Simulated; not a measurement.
# Electron bands of ZrSe₂, by element

ZrSe₂ in the trigonal space group P3̄m1, with a = 3.798 Å and c = 6.192 Å. Calculated with the PBE functional and spin–orbit coupling (a plane-wave cutoff of 420 eV and 6 × 6 × 4 k-points). The size of the dots shows how much of each state lies on each element, as shares of the weight projected on atoms.

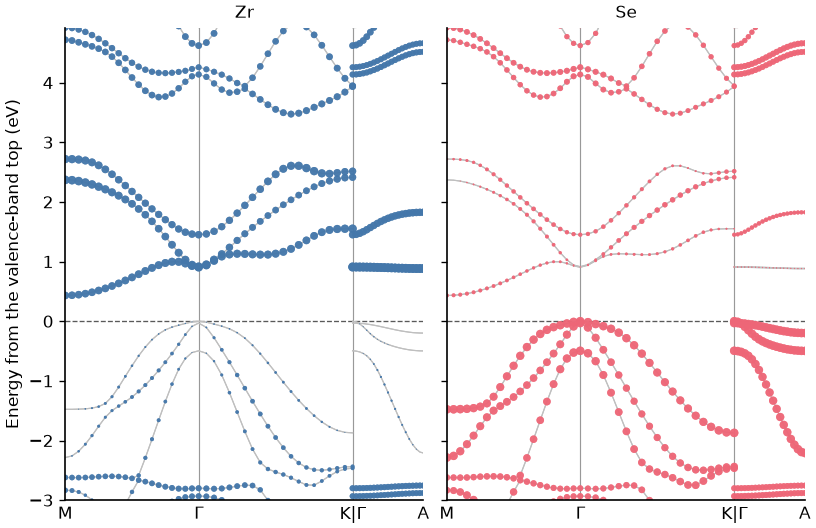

At the valence-band top, at Γ, nearly all of the weight lies on Se. At the conduction-band bottom, at M, 79 % of the weight lies on Zr and 21 % on Se. Along this path the valence-band top lies at Γ and the conduction-band bottom at M. The gap between them is 0.43 eV and indirect; the smallest vertical gap is 0.90 eV, at Γ. Gaps from PBE tend to fall short of measured ones, often by a third or more.

Measured cost: 41 s on 4 threads of Arm Neoverse N1, shared host (SCF and bands, PBE, spin-orbit, ZrSe2, 3 atoms, k-mesh 6×6×4, cutoff 420 eV).
